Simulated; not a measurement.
# Infrared spectrum of BeSe from first principles

BeSe (space group F4̄3m, No. 216), a = 5.081 Å. Zone-centre modes computed with LDA by density-functional perturbation theory on 4 × 4 × 4 wavevectors (a plane-wave cutoff of 420 eV and 12 × 12 × 12 k-points), at the computed lattice constants. Each line is drawn with a width of 6 cm⁻¹, chosen for the plot; the lines are those of transverse modes, and the longitudinal ones of polar modes lie higher.

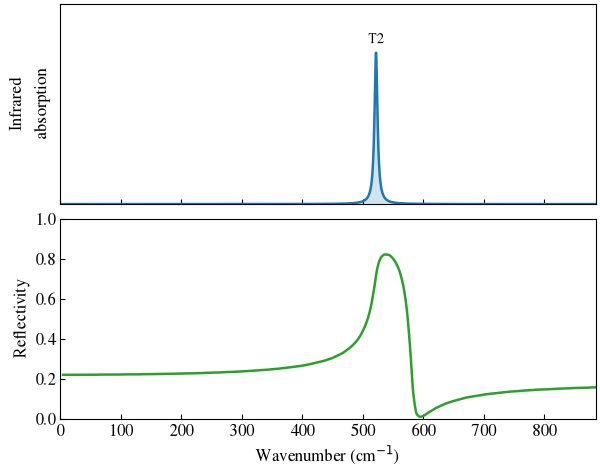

With two atoms in the primitive cell there are 3 optical modes. The two transverse ones lie at 522.0 cm⁻¹; the longitudinal one is lifted by its electric field. The vibrations raise the dielectric constant from 6.12 (electrons alone) to 7.61. By the Lyddane–Sachs–Teller relation the longitudinal partner of the single infrared mode then lies at 582 cm⁻¹. More than 80 % of the light is reflected from about 530 to 550 cm⁻¹: the reststrahlen band. The reflectivity treats each mode as an oscillator whose damping is assumed to be 2 % of its frequency.

The run (DFPT phonons, LDA, BeSe, 2 atoms, k-mesh 12×12×12, cutoff 420 eV, q-mesh 4×4×4) took 2.5 min on 4 threads of Arm Neoverse V2, shared host.
